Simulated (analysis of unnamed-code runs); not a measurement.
# Levels of V_Hg in a monolayer of HgI₂

A Hg vacancy (V_Hg) in a single layer of HgI₂, cut from the P4₂/nmc crystal, in a cell of 27 atoms before the defect (PBE). Dots mark filled levels, one electron each.

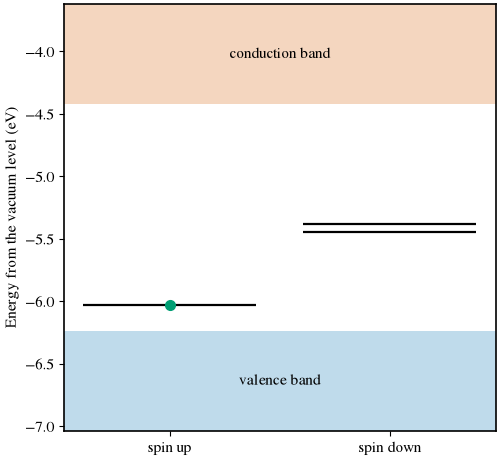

The host's gap runs from 6.24 to 4.42 eV below the vacuum, so it is 1.82 eV wide. Gaps by PBE fall short of measured ones as a rule, and spin–orbit coupling, left out here, shifts the band edges too. More than 0.15 eV from its edges the defect has one filled level, 0.20 eV (spin up) above the valence edge, and two empty ones, 0.79 eV (spin down) and 0.86 eV (spin down) above the valence edge. With a total moment of 2 μB the two spins have different levels. The neutral defect costs 2.19 eV under Hg-rich and 1.26 eV under I-rich conditions. One more level (one filled) lies closer to the band edges and is left out, since in such a cell it can't be told from the host's. The layer was cut from the bulk crystal; whether it can stand alone isn't tested. These are one-particle levels of the neutral defect at the zone centre; they show where charge could go, not at which Fermi level the charge changes.

Values given without a source come from calculations.

Measured cost of this study's runs, whether or not they are used above (cutoff 420 eV), all on 4 threads of AMD EPYC 9R45 (Zen 5), shared host:

| run | level | formula | atoms | k-mesh | wall time |
| --- | --- | --- | --- | --- | --- |
| cell relaxation | PBE | HgI2 | 3 | 8×8×1 | 14 s |
| SCF | PBE | HgI2 | 27 | 1×1×1 | 5.5 s |
| SCF | PBE | HgI2 | 27 | 2×2×1 | 16 s |
| relaxation of atoms | PBE | HgI2 | 27 | 2×2×1 | 63 s |
| SCF and bands | PBE | HgI2 | 3 | 6×6×1 | 5.6 s |
| relaxation of atoms | PBE | Hg4I9 | 26 | 2×2×1 | 1.9 min |
| relaxation of atoms | PBE, spin-polarised | Hg4I9 | 26 | 2×2×1 | 14 min |
| SCF and DOS | PBE | Hg4I9 | 26 | 2×2×1 | 1.9 min |
| SCF | PBE, spin-polarised | Hg4I9 | 26 | 2×2×1 | 4.4 min |
